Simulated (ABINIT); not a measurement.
Two runs on SiC (Moissanite).

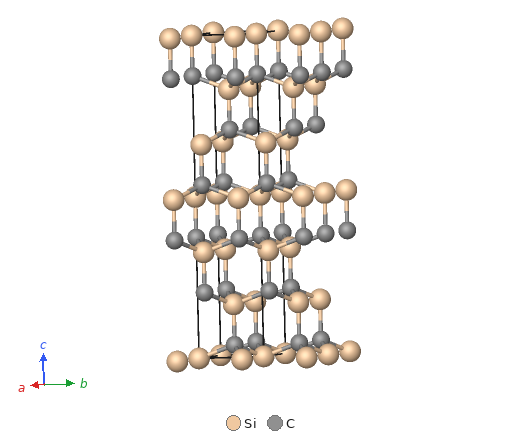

The structure (silicon light orange, carbon grey). Bonds to atoms that aren't drawn are left out. 2×2×1 cells are drawn. Some periodic images of atoms are drawn too.

```
Si C
1.0
     3.08100    0.00000    0.00000
    -1.54050    2.66822    0.00000
     0.00000    0.00000   15.12480
Si C
6 6
Cartesian
  0.0000 0.0000 0.0000
  0.0000 0.0000 7.5624
  0.0000 1.7788 2.5168
  1.5405 0.8894 10.0792
  1.5405 0.8894 5.0350
  0.0000 1.7788 12.5974
  0.0000 1.7788 0.6231
  1.5405 0.8894 8.1855
  1.5405 0.8894 3.1460
  0.0000 1.7788 10.7084
  0.0000 0.0000 5.6658
  0.0000 0.0000 13.2282
```

The cell and positions come from the Crystallography Open Database and are kept as given unless a step says otherwise.

The first (ABINIT, G0W0 on PBE, norm-conserving files, 3×3×1 mesh, 235 bands, screening to 155.1 eV, Godby-Needs plasmon pole) moved the gap on the mesh from 2.81 eV to 3.47 eV.

Question: What gap does the second give (ABINIT, evGW on PBE, norm-conserving files, 3×3×1 mesh, 235 bands, screening to 155.1 eV, Godby-Needs plasmon pole, carried to self-consistency)?

3.71 eV, that is +0.24 eV from the first. Updating W too weakens the screening and widens the gap further.

A denser mesh or path gives a starting gap of 2.01 eV: the GW mesh misses a band edge, so its gaps are not the fundamental one.

The 3×3×1 mesh is coarse for this cell, which bears on the long-range parts of exchange and screening.

Wall times in the study that this comes from, which may hold more runs than are used here (ABINIT, PBE, SiC, 12 atoms, cutoff 37 Ha), on shared hosts:

| run | k-mesh | bands | screening cutoff | frequencies | hardware | runs | wall time |
| --- | --- | --- | --- | --- | --- | --- | --- |
| SCF | 6×6×2 | – | – | – | 8 MPI ranks of Arm Neoverse V1 | 1 | 31 s |
| states at fixed density | 3×3×1 | 257 | – | – | 3 MPI ranks × 2 threads of Arm Neoverse V1 | 1 | 82 s |
| screening | 3×3×1 | 235 | 5.7 Ha | plasmon pole | 8 MPI ranks of Arm Neoverse V1 | 1 | 40 s |
| G0W0 self-energy | 3×3×1 | 235 | 5.7 Ha | plasmon pole | 8 MPI ranks of Arm Neoverse V1 | 1 | 21 s |
| screening, one cycle | 3×3×1 | 235 | 5.7 Ha | plasmon pole | 8 MPI ranks of Arm Neoverse V1 | 6 | 16 to 30 s each |
| evGW self-energy, one cycle | 3×3×1 | 235 | 5.7 Ha | plasmon pole | 8 MPI ranks of Arm Neoverse V1 | 3 | 3.5 to 3.6 min each |

Each time is that of one step. Some steps read the files of earlier runs, which need not all be listed here.

[Paths, hosts, dates, memory and timing lines, banners, echoed tables and standing remarks are left out of the program output.]

[Logs are printed without paths, hosts, clocks, repeated set-up lines and the standing remarks that a program may print on its own settings, such as how far it seeks lower states.]

[Runs of the session that timed out or met a known fault of the program may be left out.]

[Hosts, paths, dates, database ids (printed as entryN), source tags and the programs' standing remarks are cut or masked in the printed files.]

[G0W0 gaps are taken among the corrected bands and points alone; a level outside them can change the order at an edge.]

[Where the unnamed code stands beside ABINIT at settings called matched, ABINIT's density can come from a denser mesh and the files from another edition; pairs whose starting gaps differed by over 0.03 eV were left out, so agreement reads better than it is.]
